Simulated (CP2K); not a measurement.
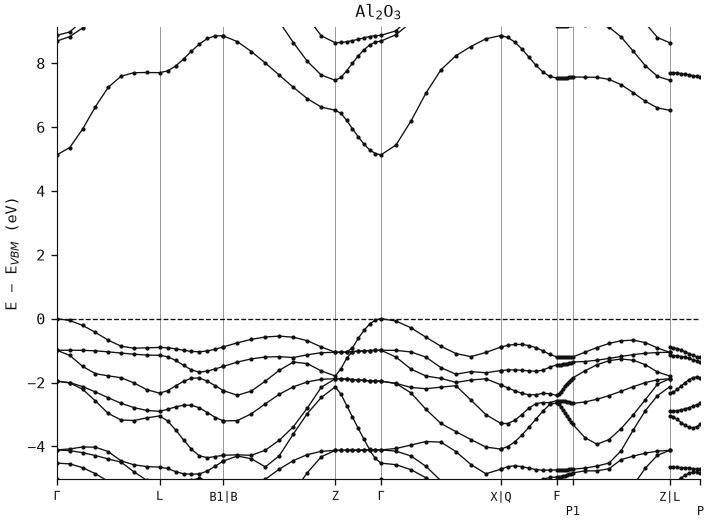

Band structure. Energies are counted from the top of the valence band.

> Which Bravais lattice do the labels of the path belong to?

A rhombohedral lattice: the path Γ–L–B1|B–Z–Γ–X|Q–F–P1–Z|L–P runs through the special points of its Brillouin zone.

The material is Al2O3, space group R3m (No. 160), 5 atoms in the primitive cell; a = 3.002 Å, c = 17.300 Å (hexagonal axes).

Method: TB-mBJ, POTENTIAL_UZH Al GTH-PBE-q3, O GTH-PBE-q6; TZVP-MOLOPT-PBE-GTH basis, no spin polarisation, no spin-orbit coupling, 11×11×11 k mesh (CP2K 2026.2).

> Is there a gap? Give its size, its kind and where the band edges lie.

An insulator. The gap along this path is 5.13 eV and direct: both edges lie at Γ.

> What are the direct gaps at Z, Γ and P1?

The direct gaps are 7.58 eV at Z, 5.13 eV at Γ and 8.77 eV at P1.

> How much do the top valence band and the lowest conduction band disperse along the path?

The top valence band spans 1.2 eV and the lowest conduction band 3.7 eV.

> How many bands meet at the valence-band top?

The top valence level at Γ is a single band, not degenerate (spin aside).

This is a model potential without an energy functional, so only levels have meaning. The potentials were made for another functional. The basis of atomic orbitals isn't converged, which shifts gaps and empty levels. With pseudopotentials the parameter c of TB-mBJ lacks the core density, which can leave the gap too small. The usual form of Al2O3 is corundum. In reduced coordinates of the cell that was run, L is (0.5, 0, 0), B1 is (0.318, −0.363, 0.182), B is (0.318, −0.318, −0.182), Z is (0, 0, −0.5), X is (0.341, −0.341, 0.341), Q is (0.318, −0.341, 0), F is (0, −0.5, 0), P1 is (0, −0.477, −0.182) and P is (0.477, 0, −0.341).

The TB-mBJ band structure behind this (5 atoms in its input) took 3.9 min of wall time on 4 MPI ranks of Arm Neoverse V2. Command: `OMP_NUM_THREADS=1 mpirun -n 4 cp2k.psmp -i al2o3_bands.inp -o al2o3_bands.out`. The host was shared with other jobs, which can slow a run.
